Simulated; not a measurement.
# CH6B2Si: trial inputs and their diagnosis

3 inputs were typed for CH6B2Si. Each is run as it stands; the log then has to tell whether the result can be used.

Computed with an electronic-structure code, Gaussian basis. Level: the settings change from run to run.

## 1. The geometry

The geometry comes from an earlier relaxation with PBE0-D4 in a triple-zeta def2 set; it is a stationary point, not always the lowest conformer.

SMILES `CB1B[SiH2]1`, 10 atoms, charge 0, spin multiplicity 1.

Atoms are counted from 1 here; the program's logs count them from 0.

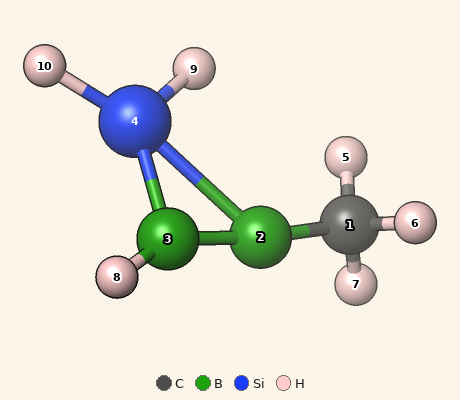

The structure; carbon dark grey, boron green, silicon blue, hydrogen pink; atoms are numbered from 1 in the order of the file.

## 2. Try 1

in.yaml reads:

```yaml
crystal:
  periodic: [false, false, false]
  atoms:
    - {symbol: C, position_ang: [-1.269885, 0.749670, -0.885936]}
    - {symbol: B, position_ang: [-0.430664, -0.449623, -0.447586]}
    - {symbol: B, position_ang: [0.495986, -1.531298, 0.083631]}
    - {symbol: Si, position_ang: [1.367471, -0.186576, 1.068495]}
    - {symbol: H, position_ang: [-0.907217, 1.675891, -0.431181]}
    - {symbol: H, position_ang: [-1.230792, 0.874550, -1.972448]}
    - {symbol: H, position_ang: [-2.316623, 0.621949, -0.593568]}
    - {symbol: H, position_ang: [0.829540, -2.667487, 0.130155]}
    - {symbol: H, position_ang: [1.018299, 1.258163, 1.072451]}
    - {symbol: H, position_ang: [2.526983, -0.396438, 1.978985]}
basis:
  gaussian: {orbitals: aug-cc-pVDZ, point_charges: [{charge: 2.00, position_ang: [7.070, -0.578, 0.488]}]}
hamiltonian: {xc: {name: HF}}
correlation: {method: mp2, frozen_orbitals: {C: 9}}
accuracy: high
output: {forces: true}
```

The run is started by

```bash
$ dft run in.yaml --threads 2 --pin off --events-out ev --progress --plain --max-ram 4352MiB
```

Standard output:

```text
Functional definition: HF
  name "HF"
  cite "Fock, Z. Phys. 61, 126 (1930) doi:10.1007/BF01340294"
  parent pbe
  exchange = exact_x
  correlation = 0
Error: "frozen_orbitals" has no count for B
```

It took 0.05 s on 2 threads of Arm Neoverse V2, shared host.

Diagnosis: Refused before any calculation. Frozen orbitals are typed for one element alone, and the program wants a count for each. Cure: leave frozen_orbitals out, or give every element a count that its core really has, and remove the point charge.

## 3. Try 2

in.yaml reads:

```yaml
crystal:
  periodic: [false, false, false]
  atoms:
    - {symbol: C, position_ang: [-1.269885, 0.749670, -0.885936]}
    - {symbol: B, position_ang: [-0.430664, -0.449623, -0.447586]}
    - {symbol: B, position_ang: [0.495986, -1.531298, 0.083631]}
    - {symbol: Si, position_ang: [1.367471, -0.186576, 1.068495]}
    - {symbol: H, position_ang: [-0.907217, 1.675891, -0.431181]}
    - {symbol: H, position_ang: [-1.230792, 0.874550, -1.972448]}
    - {symbol: H, position_ang: [-2.316623, 0.621949, -0.593568]}
    - {symbol: H, position_ang: [0.829540, -2.667487, 0.130155]}
    - {symbol: H, position_ang: [1.018299, 1.258163, 1.072451]}
    - {symbol: H, position_ang: [2.526983, -0.396438, 1.978985]}
basis:
  gaussian: {orbitals: def2-SVP}
hamiltonian: {xc: {name: CCSD(T)}}
accuracy: high
```

The command is unchanged.

Standard output:

```text
Error: YAML parse error: error: line 16 column 19: hamiltonian.xc: no functional is named "CCSD(T)"; the names, which are not case-sensitive, are SVWN5, SPW92, PBE, PBE0, PBEsol, revPBE, revPBE0, RPBE, rPW86-PBE, HSE06, wPBEh, LC-wPBE, HISS, HF, BLYP, B3LYP, B3LYP5, BHLYP, CAM-B3LYP, r2SCAN, r2SCANh, r2SCAN0, r2SCAN50, B97, wB97, wB97X, wB97X-V, B97M-V, wB97M-V, B2PLYP, B2GP-PLYP, PBE0-DH, PBE-QIDH
  --> <input>:16:19
   |
14 | basis:
15 |   gaussian: {orbitals: def2-SVP}
16 | hamiltonian: {xc: {name: CCSD(T)}}
   |                   ^ hamiltonian.xc: no functional is named "CCSD(T)"; the names, which are not case-sensitive, are SVWN5, SPW92, PBE, PBE0, PBEsol, revPBE, revPBE0, RPBE, rPW86-PBE, HSE06, wPBEh, LC-wPBE, HISS, HF, BLYP, B3LYP, B3LYP5, BHLYP, CAM-B3LYP, r2SCAN, r2SCANh, r2SCAN0, r2SCAN50, B97, wB97, wB97X, wB97X-V, B97M-V, wB97M-V, B2PLYP, B2GP-PLYP, PBE0-DH, PBE-QIDH
17 | accuracy: high
   |
```

Run time: 0.05 s. Hardware: 2 threads of Arm Neoverse V2, shared host.

**Diagnosis.** The program refused the input. The method's name isn't one that the program takes here. To mend it, set xc to hf, put the coupled-cluster method under correlation, and drop any dispersion key.

## 4. Try 3

in.yaml reads:

```yaml
crystal:
  periodic: [false, false, false]
  atoms:
    - {symbol: C, position_ang: [-1.269885, 0.749670, -0.885936]}
    - {symbol: B, position_ang: [-0.430664, -0.449623, -0.447586]}
    - {symbol: Xx, position_ang: [0.495986, -1.531298, 0.083631]}
    - {symbol: Si, position_ang: [1.367471, -0.186576, 1.068495]}
    - {symbol: H, position_ang: [-0.907217, 1.675891, -0.431181]}
    - {symbol: H, position_ang: [-1.230792, 0.874550, -1.972448]}
    - {symbol: H, position_ang: [-2.316623, 0.621949, -0.593568]}
    - {symbol: H, position_ang: [0.829540, -2.667487, 0.130155]}
    - {symbol: H, position_ang: [1.018299, 1.258163, 1.072451]}
    - {symbol: H, position_ang: [2.526983, -0.396438, 1.978985]}
basis:
  gaussian: {orbitals: def2-SVPD}
total_charge: -1
magnetization: {spin_polarized: true, initial_magnetization: 1}
hamiltonian: {xc: {name: r2SCAN}}
output: {forces: true}
```

Same command.

Standard output:

```text
Error: YAML parse error: error: line 6 column 16: `Xx` is not an element symbol (H … Og, case-exact)
 --> <input>:6:16
  |
4 |     - {symbol: C, position_ang: [-1.269885, 0.749670, -0.885936]}
5 |     - {symbol: B, position_ang: [-0.430664, -0.449623, -0.447586]}
6 |     - {symbol: Xx, position_ang: [0.495986, -1.531298, 0.083631]}
  |                ^ `Xx` is not an element symbol (H … Og, case-exact)
7 |     - {symbol: Si, position_ang: [1.367471, -0.186576, 1.068495]}
8 |     - {symbol: H, position_ang: [-0.907217, 1.675891, -0.431181]}
  |
```

It took 0.05 s on 2 threads of Arm Neoverse V2, shared host.

**Diagnosis.** Refused before any calculation. An element symbol is wrong. It also asks for charge -1 and multiplicity 2, another species or state than the molecule above. Fix: correct the symbol, and set charge and spin to those of the species named.

## 5. Summary

```csv
try,level,ended,cause,time
1,MP2/aug-cc-pVDZ,refused,"frozen orbitals are typed for one element alone, and the program wants a count for each",0.05 s
2,CCSD(T)/def2-SVP,refused,the method's name isn't one that the program takes here,0.05 s
3,r2SCAN/def2-SVPD,refused,an element symbol is wrong,0.05 s
```

**Reading.** 3 refused. A refusal costs next to no computing time.
